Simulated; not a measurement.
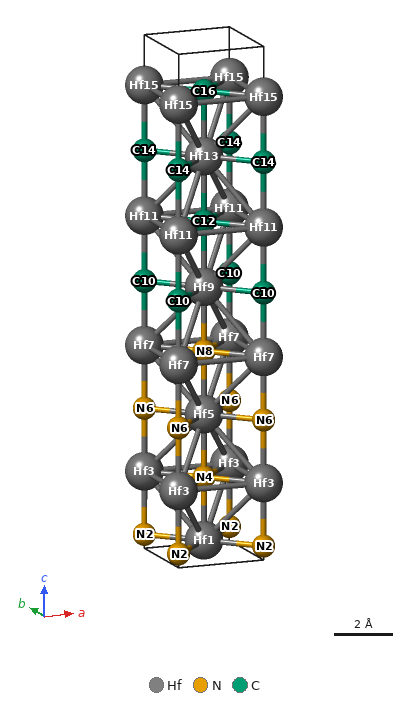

Figure 1. The starting structure (ball-and-stick view of the reduced cell, seen slightly off an axis; atoms are numbered from 1 in the order of the input). An atom can appear more than once, as a periodic image.

Run report: Hf$_{2}$CN, geometry relaxation (part 1 of 3)

System: Hf$_{2}$CN (interface cell, 16 atoms in the cell).
Method: DFT r2SCAN, scalar-relativistic, plane waves, PAW, no spin polarisation.

The structure derives from an entry of the Crystallography Open Database. It belongs to a series of runs on one base structure; here: coherent stack. Figures and captions count atoms from 1; the log counts them from 0 in places.

Input:
```yaml
crystal:
  lattice:
    - [3.1999394429, 0.0, 0.0]
    - [0.0, 3.1999394429, 0.0]
    - [12.8038401841, 12.8038401841, 18.4290361568]
  atoms:
    - { symbol: Hf, position: [0.3914409917, 0.3914409917, 0.0271310988] }
    - { symbol: "N", position: [0.8914409917, 0.8914409917, 0.0271310988] }
    - { symbol: Hf, position: [0.4001682989, 0.4001682989, 0.1499101123] }
    - { symbol: "N", position: [0.9001682989, 0.9001682989, 0.1499101123] }
    - { symbol: Hf, position: [0.408895606, 0.408895606, 0.2726891258] }
    - { symbol: "N", position: [0.908895606, 0.908895606, 0.2726891258] }
    - { symbol: Hf, position: [0.4176229132, 0.4176229132, 0.3954681393] }
    - { symbol: "N", position: [0.9176229132, 0.9176229132, 0.3954681393] }
    - { symbol: Hf, position: [0.4176229132, 0.4176229132, 0.5204681393] }
    - { symbol: C, position: [0.9176229132, 0.9176229132, 0.5204681393] }
    - { symbol: Hf, position: [0.408895606, 0.408895606, 0.6476891258] }
    - { symbol: C, position: [0.908895606, 0.908895606, 0.6476891258] }
    - { symbol: Hf, position: [0.4001682989, 0.4001682989, 0.7749101123] }
    - { symbol: C, position: [0.9001682988, 0.9001682988, 0.7749101123] }
    - { symbol: Hf, position: [0.3914409917, 0.3914409917, 0.9021310988] }
    - { symbol: C, position: [0.8914409917, 0.8914409917, 0.9021310988] }
basis:
  ecutwfc: 500
kpoints:
  mp_grid: { grid: [11, 11, 2] }
hamiltonian:
  xc: r2scan
scf:
  occupations: { method: gaussian, width: 0.1 }
output:
  forces: true
  stress: true
  eigenvalues: true
  populations: true
  write_density: true
  write_potential: true
  elf: true
  volumetric_format: npy
relax:
  adjacent_minimum: "off"
  f_tol: 0.02
  max_steps: 70
  cell: { fix: [a, b, gamma], stress_tol: 0.15 }
```

Launched with:
```bash
dft run input.yaml --threads 2 --pin off --max-ram 5120MiB --backend cpu --events-out ev --progress --plain --runs-dir out
```

Log:
```
Engine: dft, x86_64-unknown-linux-gnu
Pseudopotentials: kind: paw
Pseudopotential: Hf, paw, valence charge 26, recommended cutoff 500 eV (meta_gga), Hf.paw
Pseudopotential: N, paw, valence charge 5, recommended cutoff 500 eV (meta_gga), N.paw
Pseudopotential: C, paw, valence charge 4, recommended cutoff 500 eV (meta_gga), C.paw
Functional definition: r2SCAN
  parameter k0 = 0.174
  parameter k1 = 0.065
  parameter a1 = 4.9479
  exchange = r2scan_x(k0 = k0, k1 = k1, a1 = a1)
  correlation = r2scan_c
Crystal: 16 atoms, lattice volume = 188.706 Å³
Basis set: ecut = 500 eV, 4775 PW (Γ), exchange–correlation on 96×96×768 points (64 copies of the dense FFT grid, shifted against one another)
Bands: 147, of which v1, the nominal top of the filled ones, is band 122 counted from 1 (121 counted from 0)
Symmetry: 4 space group operations
Space group: C2/m (ITA 12), of the structure as read, at distance tolerance 5.7e-5 Å
k-points: 72 of 242
Non-local potential: Hf, projectors of the file, l = 0: 3, l = 1: 2, l = 2: 2, l = 3: 3
Non-local potential: N, projectors of the file, l = 0: 2, l = 1: 2, l = 2: 1
Non-local potential: C, projectors of the file, l = 0: 2, l = 1: 2, l = 2: 1
PAW form: soft (Blöchl's): semilocal exchange-correlation on the pseudo side does not see the compensation charge
PAW frozen core: Hf, regenerated for the run's functional (the file was generated under x = pbe(κ = 0.804, μ = 0.2195149727645171), c = pbe(β = 0.06672455060314922))
PAW frozen core: N, regenerated for the run's functional (the file was generated under x = pbe(κ = 0.804, μ = 0.2195149727645171), c = pbe(β = 0.06672455060314922))
PAW frozen core: C, regenerated for the run's functional (the file was generated under x = pbe(κ = 0.804, μ = 0.2195149727645171), c = pbe(β = 0.06672455060314922))
PAW one-centre angular grid: Hf, 974 points (default); XC on 160 Gauss nodes
PAW one-centre angular grid: N, 302 points (default); XC on 160 Gauss nodes
PAW one-centre angular grid: C, 302 points (default); XC on 239 of its mesh's 2573 points in the sphere
Initial density: superposition of atomic densities (neutral atoms: chi_scale 0, normalization atom), corrected by the library's trained network
Initial wavefunctions: pseudopotential atomic-orbital guess
Functional: x = r2scan, c = r2scan; τ floored in thin density (d = 2e-4 eV/Å³)
SCF iter   1: F=—  HF=-128434.000824 eV  |F-HF|=—  |Δ(HF+E_count)|=         —  Δρ=1.12e-2  dr2=9.38e-1  dr2_τ=1.18e0  ethr=1.77e-3  ⟨swp⟩=4.8  Hψ=32152  notcnv=0  defer=305
preconditioner: auto → Kerker (q_TF=auto, 2.848 Å⁻¹)  [metal: Δε(μ)=0.030 eV  Ē_g=18.736 eV  σ=0.100 eV  W_gap=0.16  n_scr=80 (ndim 8)  ℏωp=40.8 eV  f_vac=0.000  D(μ)=2.95/eV (n_scr^D=8)]
SCF iter   2: F=—  HF=-128434.342209 eV  |F-HF|=—  |Δ(HF+E_count)|=   3.41e-1  Δρ=7.48e-3  dr2=6.07e-1  dr2_τ=6.53e-3  ethr=3.85e-4  ⟨swp⟩=2.0  Hψ=19177  notcnv=0  defer=1323
SCF iter   3: F=—  HF=-128434.325920 eV  |F-HF|=—  |Δ(HF+E_count)|=   1.63e-2  Δρ=4.60e-3  dr2=3.04e-1  dr2_τ=2.76e-3  ethr=2.49e-4  ⟨swp⟩=1.0  Hψ=9259  notcnv=0  defer=1323
SCF iter   4: F=—  HF=-128434.323478 eV  |F-HF|=—  |Δ(HF+E_count)|=   2.44e-3  Δρ=1.63e-3  dr2=3.34e-2  dr2_τ=3.48e-4  ethr=1.24e-4  ⟨swp⟩=1.7  Hψ=9481  notcnv=0  defer=1323
SCF iter   5: F=—  HF=-128434.323383 eV  |F-HF|=—  |Δ(HF+E_count)|=   9.45e-5  Δρ=8.01e-4  dr2=9.79e-3  dr2_τ=3.19e-4  ethr=1.37e-5  ⟨swp⟩=2.0  Hψ=15496  notcnv=0  defer=1323
SCF iter   6: F=—  HF=-128434.321906 eV  |F-HF|=—  |Δ(HF+E_count)|=   1.48e-3  Δρ=4.81e-4  dr2=4.89e-3  dr2_τ=4.39e-5  ethr=4.01e-6  ⟨swp⟩=2.0  Hψ=13885  notcnv=0  defer=1323
SCF iter   7: F=—  HF=-128434.321794 eV  |F-HF|=—  |Δ(HF+E_count)|=   1.12e-4  Δρ=4.31e-4  dr2=4.04e-4  dr2_τ=3.32e-5  ethr=2.00e-6  ⟨swp⟩=2.0  Hψ=9973  notcnv=0  defer=1325
SCF iter   8: F=—  HF=-128434.321817 eV  |F-HF|=—  |Δ(HF+E_count)|=   2.30e-5  Δρ=7.49e-5  dr2=4.88e-5  dr2_τ=9.29e-7  ethr=1.65e-7  ⟨swp⟩=2.0  Hψ=15790  notcnv=0  defer=1326
SCF iter   9: F=—  HF=-128434.321976 eV  |F-HF|=—  |Δ(HF+E_count)|=   1.59e-4  Δρ=4.34e-5  dr2=5.82e-6  dr2_τ=4.36e-7  ethr=2.00e-8  ⟨swp⟩=2.0  Hψ=18862  notcnv=0  defer=1326
SCF iter  10: F=—  HF=-128434.321975 eV  |F-HF|=—  |Δ(HF+E_count)|=   5.28e-7  Δρ=1.89e-5  dr2=8.62e-7  dr2_τ=9.16e-8  ethr=2.39e-9  ⟨swp⟩=2.0  Hψ=17932  notcnv=0  defer=1326
SCF iter  11: F=—  HF=-128434.321976 eV  |F-HF|=—  |Δ(HF+E_count)|=   9.30e-8  Δρ=9.20e-6  dr2=3.36e-7  dr2_τ=7.44e-9  ethr=3.53e-10  ⟨swp⟩=2.0  Hψ=18069  notcnv=0  defer=1326
SCF iter  12: F=—  HF=-128434.321976 eV  |F-HF|=—  |Δ(HF+E_count)|=   2.58e-7  Δρ=4.54e-6  dr2=7.28e-8  dr2_τ=3.22e-9  ethr=4.10e-11  ⟨swp⟩=11.4  Hψ=80685  notcnv=0
SCF iter  13: F=-128434.321976 eV  HF=-128434.321976 eV  |F-HF|=1.76e-8  |Δ(HF+E_count)|=   2.85e-8  Δρ=2.46e-6  dr2=2.96e-8  dr2_τ=8.19e-10  ethr=2.99e-11  ⟨swp⟩=8.2  Hψ=67688  notcnv=0
SCF 1 converged in 13 iterations: F = -128434.321976 eV  dr2 = 2.96e-8
  greatest PAW one-centre occupation: 0.998 electrons in one spin orbital (limit 2), on the Hf atom at site 6 (counted from 0), in its partial waves of l = 3
relax step   1: F+E_penalty+E_count = -128434.32197577 eV  Δ(F+E_penalty+E_count) = +0.000e0 eV  max|allowed force component| = 9.266e-1 eV/Å  Δτ_max = 0.0000 Å  P = +5.836 GPa  Ω = 188.706 Å³  fix = [a, b, gamma]  reactions: a +8.652, b +8.652 GPa; gamma +0.002 GPa/rad  (13 SCF iters, dr2 threshold 1.00e-7 eV, accepted)
Crystal: 16 atoms, lattice volume = 188.610 Å³
Basis set: ecut = 500 eV, 4769 PW (Γ), exchange–correlation on 96×96×768 points (64 copies of the dense FFT grid, shifted against one another)
Initial density: handed on by an earlier stage of this run
Initial wavefunctions: those handed on with the density
iter 1 solved again at ethr=8.25e-4 eV; its pass at ethr=3.10e-3 eV (dr2=2.01e0 eV) is discarded
SCF iter   1: F=—  HF=-128434.027947 eV  |F-HF|=—  |Δ(HF+E_count)|=         —  Δρ=1.02e-2  dr2=2.00e0  dr2_τ=1.59e0  ethr=8.25e-4  ⟨swp⟩=2.5  Hψ=39190  notcnv=0
preconditioner: auto → Kerker (q_TF=auto, 2.848 Å⁻¹)  [metal: Δε(μ)=0.039 eV  Ē_g=18.562 eV  σ=0.100 eV  W_gap=0.21  n_scr=80 (ndim 8)  ℏωp=40.8 eV  f_vac=0.000  D(μ)=2.82/eV (n_scr^D=8)]
SCF iter   2: F=—  HF=-128434.572873 eV  |F-HF|=—  |Δ(HF+E_count)|=   5.45e-1  Δρ=6.15e-3  dr2=1.30e0  dr2_τ=1.91e-3  ethr=8.19e-4  ⟨swp⟩=2.1  Hψ=12325  notcnv=0  defer=16
SCF iter   3: F=—  HF=-128434.522726 eV  |F-HF|=—  |Δ(HF+E_count)|=   5.01e-2  Δρ=4.19e-3  dr2=2.31e-1  dr2_τ=4.03e-3  ethr=5.32e-4  ⟨swp⟩=2.8  Hψ=14257  notcnv=0  defer=35
SCF iter   4: F=—  HF=-128434.508246 eV  |F-HF|=—  |Δ(HF+E_count)|=   1.45e-2  Δρ=2.44e-3  dr2=7.49e-2  dr2_τ=1.39e-3  ethr=9.48e-5  ⟨swp⟩=2.6  Hψ=17779  notcnv=0  defer=53
SCF iter   5: F=—  HF=-128434.504471 eV  |F-HF|=—  |Δ(HF+E_count)|=   3.77e-3  Δρ=1.22e-3  dr2=1.05e-2  dr2_τ=3.87e-4  ethr=3.07e-5  ⟨swp⟩=2.2  Hψ=14800  notcnv=0  defer=53
SCF iter   6: F=—  HF=-128434.504111 eV  |F-HF|=—  |Δ(HF+E_count)|=   3.60e-4  Δρ=5.93e-4  dr2=1.57e-3  dr2_τ=1.02e-4  ethr=4.30e-6  ⟨swp⟩=2.0  Hψ=13639  notcnv=0  defer=53
SCF iter   7: F=—  HF=-128434.504393 eV  |F-HF|=—  |Δ(HF+E_count)|=   2.82e-4  Δρ=2.14e-4  dr2=3.54e-4  dr2_τ=6.52e-6  ethr=6.45e-7  ⟨swp⟩=2.0  Hψ=16729  notcnv=0  defer=110
SCF iter   8: F=—  HF=-128434.504438 eV  |F-HF|=—  |Δ(HF+E_count)|=   4.51e-5  Δρ=1.32e-4  dr2=7.41e-5  dr2_τ=4.57e-6  ethr=1.45e-7  ⟨swp⟩=2.0  Hψ=18011  notcnv=0  defer=114
SCF iter   9: F=—  HF=-128434.504424 eV  |F-HF|=—  |Δ(HF+E_count)|=   1.46e-5  Δρ=6.69e-5  dr2=2.86e-5  dr2_τ=5.98e-7  ethr=3.04e-8  ⟨swp⟩=2.0  Hψ=17975  notcnv=0  defer=120
SCF iter  10: F=—  HF=-128434.504423 eV  |F-HF|=—  |Δ(HF+E_count)|=   5.54e-7  Δρ=2.35e-5  dr2=3.73e-6  dr2_τ=1.35e-7  ethr=1.17e-8  ⟨swp⟩=2.2  Hψ=14829  notcnv=0  defer=124
SCF iter  11: F=-128434.504422 eV  HF=-128434.504423 eV  |F-HF|=1.02e-6  |Δ(HF+E_count)|=   3.12e-7  Δρ=1.24e-5  dr2=9.59e-7  dr2_τ=2.40e-8  ethr=6.56e-10  ⟨swp⟩=14.8  Hψ=102530  notcnv=0
SCF 2 converged in 11 iterations: F = -128434.504422 eV  dr2 = 9.59e-7
[... from here on the iterations of each SCF are left out, up to the last one ...]
relax step   2: F+E_penalty+E_count = -128434.50442240 eV  Δ(F+E_penalty+E_count) = -1.824e-1 eV  max|allowed force component| = 3.320e-1 eV/Å  Δτ_max = 0.0693 Å  P = +6.124 GPa  Ω = 188.610 Å³  energy of the carried Pulay correction = +2.148e-5 eV  fix = [a, b, gamma]  reactions: a +8.413, b +8.413 GPa; gamma -0.004 GPa/rad  (11 SCF iters, dr2 threshold 1.60e-6 eV, accepted)
Crystal: 16 atoms, lattice volume = 189.629 Å³
preconditioner: auto → Kerker (q_TF=auto, 2.845 Å⁻¹)  [metal: Δε(μ)=0.011 eV  Ē_g=18.530 eV  σ=0.100 eV  W_gap=0.06  n_scr=80 (ndim 8)  ℏωp=40.7 eV  f_vac=0.000  D(μ)=2.11/eV (n_scr^D=8)]
SCF 3 converged in 11 iterations: F = -128434.471757 eV  dr2 = 5.22e-7
relax step   3: F+E_penalty+E_count = -128434.47175731 eV  Δ(F+E_penalty+E_count) = +3.267e-2 eV  max|allowed force component| = 4.761e-1 eV/Å  Δτ_max = 0.0414 Å  P = +5.073 GPa  Ω = 189.629 Å³  energy of the carried Pulay correction = -2.055e-4 eV  fix = [a, b, gamma]  (11 SCF iters, dr2 threshold 1.60e-6 eV, rejected (line search))
Crystal: 16 atoms, lattice volume = 189.893 Å³
Basis set: ecut = 500 eV, 4787 PW (Γ), exchange–correlation on 96×96×768 points (64 copies of the dense FFT grid, shifted against one another)
preconditioner: auto → Kerker (q_TF=auto, 2.845 Å⁻¹)  [metal: Δε(μ)=0.037 eV  Ē_g=18.495 eV  σ=0.100 eV  W_gap=0.21  n_scr=80 (ndim 8)  ℏωp=40.7 eV  f_vac=0.000  D(μ)=2.16/eV (n_scr^D=8)]
SCF 4 converged in 16 iterations: F = -128434.510185 eV  dr2 = 2.63e-10
relax step   4: F+E_penalty+E_count = -128434.51018521 eV  Δ(F+E_penalty+E_count) = -5.763e-3 eV  max|allowed force component| = 2.893e-1 eV/Å  Δτ_max = 0.0254 Å  P = +4.412 GPa  Ω = 189.893 Å³  energy of the carried Pulay correction = -2.643e-4 eV  fix = [a, b, gamma]  reactions: a +7.587, b +7.587 GPa; gamma +0.016 GPa/rad  (16 SCF iters, accepted)
Crystal: 16 atoms, lattice volume = 189.455 Å³
Basis set: ecut = 500 eV, 4779 PW (Γ), exchange–correlation on 96×96×768 points (64 copies of the dense FFT grid, shifted against one another)
preconditioner: auto → Kerker (q_TF=auto, 2.846 Å⁻¹)  [metal: Δε(μ)=0.027 eV  Ē_g=18.520 eV  σ=0.100 eV  W_gap=0.15  n_scr=80 (ndim 8)  ℏωp=40.7 eV  f_vac=0.000  D(μ)=2.14/eV (n_scr^D=8)]
SCF 5 converged in 10 iterations: F = -128434.529318 eV  dr2 = 6.65e-7
relax step   5: F+E_penalty+E_count = -128434.52931806 eV  Δ(F+E_penalty+E_count) = -1.913e-2 eV  max|allowed force component| = 5.431e-2 eV/Å  Δτ_max = 0.0251 Å  P = +5.128 GPa  Ω = 189.455 Å³  energy of the carried Pulay correction = -1.669e-4 eV  fix = [a, b, gamma]  reactions: a +7.696, b +7.696 GPa; gamma +0.016 GPa/rad  (10 SCF iters, dr2 threshold 1.60e-6 eV, accepted)
Crystal: 16 atoms, lattice volume = 189.424 Å³
preconditioner: auto → Kerker (q_TF=auto, 2.846 Å⁻¹)  [metal: Δε(μ)=0.039 eV  Ē_g=18.517 eV  σ=0.100 eV  W_gap=0.22  n_scr=80 (ndim 8)  ℏωp=40.7 eV  f_vac=0.000  D(μ)=2.07/eV (n_scr^D=8)]
SCF 6 converged in 8 iterations: F = -128434.529931 eV  dr2 = 8.15e-8
relax step   6: F+E_penalty+E_count = -128434.52993082 eV  Δ(F+E_penalty+E_count) = -6.128e-4 eV  max|allowed force component| = 7.143e-3 eV/Å  Δτ_max = 0.0025 Å  P = +5.152 GPa  Ω = 189.424 Å³  energy of the carried Pulay correction = -1.600e-4 eV  fix = [a, b, gamma]  reactions: a +7.719, b +7.719 GPa; gamma +0.016 GPa/rad  (8 SCF iters, dr2 threshold 1.90e-7 eV, accepted)
Initial wavefunctions: pseudopotential atomic-orbital guess (no wavefunctions were taken with the density)
iter 1 solved again at ethr=3.24e-8 eV; its pass at ethr=3.10e-3 eV (dr2=7.91e-5 eV) is discarded
SCF iter   1: F=—  HF=-128434.529924 eV  |F-HF|=—  |Δ(HF+E_count)|=         —  Δρ=1.13e-5  dr2=9.13e-8  dr2_τ=3.62e-8  ethr=3.24e-8  ⟨swp⟩=4.0  Hψ=63123  notcnv=0
preconditioner: auto → Kerker (q_TF=auto, 2.846 Å⁻¹)  [metal: Δε(μ)=0.038 eV  Ē_g=18.518 eV  σ=0.100 eV  W_gap=0.21  n_scr=80 (ndim 8)  ℏωp=40.7 eV  f_vac=0.000  D(μ)=2.07/eV (n_scr^D=8)]
SCF iter   2: F=—  HF=-128434.530087 eV  |F-HF|=—  |Δ(HF+E_count)|=   1.63e-4  Δρ=5.96e-6  dr2=5.22e-8  dr2_τ=1.70e-8  ethr=3.74e-11  ⟨swp⟩=2.9  Hψ=21065  notcnv=0
SCF iter   3: F=—  HF=-128434.530087 eV  |F-HF|=—  |Δ(HF+E_count)|=   1.65e-7  Δρ=3.46e-6  dr2=3.73e-8  dr2_τ=5.01e-9  ethr=2.14e-11  ⟨swp⟩=2.0  Hψ=11586  notcnv=0
SCF iter   4: F=—  HF=-128434.530087 eV  |F-HF|=—  |Δ(HF+E_count)|=   5.51e-8  Δρ=1.54e-6  dr2=7.88e-9  dr2_τ=1.20e-9  ethr=1.53e-11  ⟨swp⟩=2.0  Hψ=13134  notcnv=0
SCF iter   5: F=-128434.530087 eV  HF=-128434.530087 eV  |F-HF|=1.79e-9  |Δ(HF+E_count)|=   1.74e-8  Δρ=3.94e-7  dr2=1.23e-9  dr2_τ=7.50e-11  ethr=1.00e-12  ⟨swp⟩=5.6  Hψ=61203  notcnv=0
SCF 7 converged in 5 iterations: F = -128434.530087 eV  dr2 = 1.23e-9
relax step   7: F+E_penalty+E_count = -128434.53008705 eV  Δ(F+E_penalty+E_count) = -1.562e-4 eV  max|allowed force component| = 7.185e-3 eV/Å  Δτ_max = 0.0000 Å  P = +5.152 GPa  Ω = 189.424 Å³  fix = [a, b, gamma]  reactions: a +7.719, b +7.719 GPa; gamma +0.016 GPa/rad  stress off target by 2.22e-2 GPa on what of the cell is left free  SCF on the basis re-selected at this cell (its energy is not comparable with the rows above)  (5 SCF iters)
```

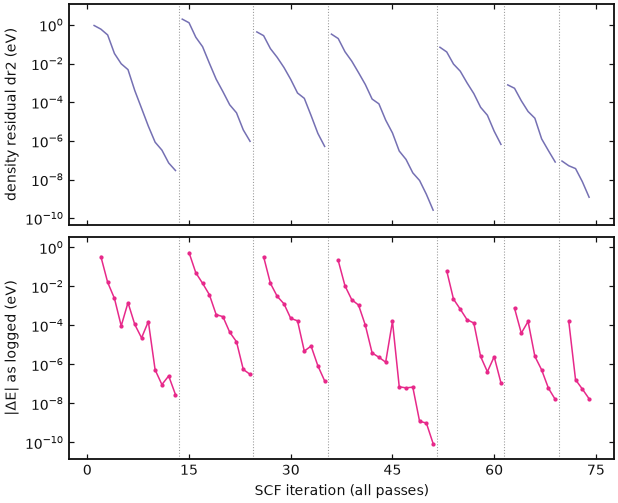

Figure 2. Convergence of the self-consistent field: density residual dr2 and size of the energy change against the SCF iteration. The dotted lines part the SCF passes of the relaxation: geometry steps, rejected trials and re-solves on a re-selected basis. The 7 passes take 5 to 16 iterations each, 74 in all.

The r2SCAN cell relaxation behind this (16 atoms in its input) took 5.4 min of wall time on 2 threads of AMD EPYC 9R45 (Zen 5), with a peak memory of 2.3 GiB. The host was shared, and the program was a development build.
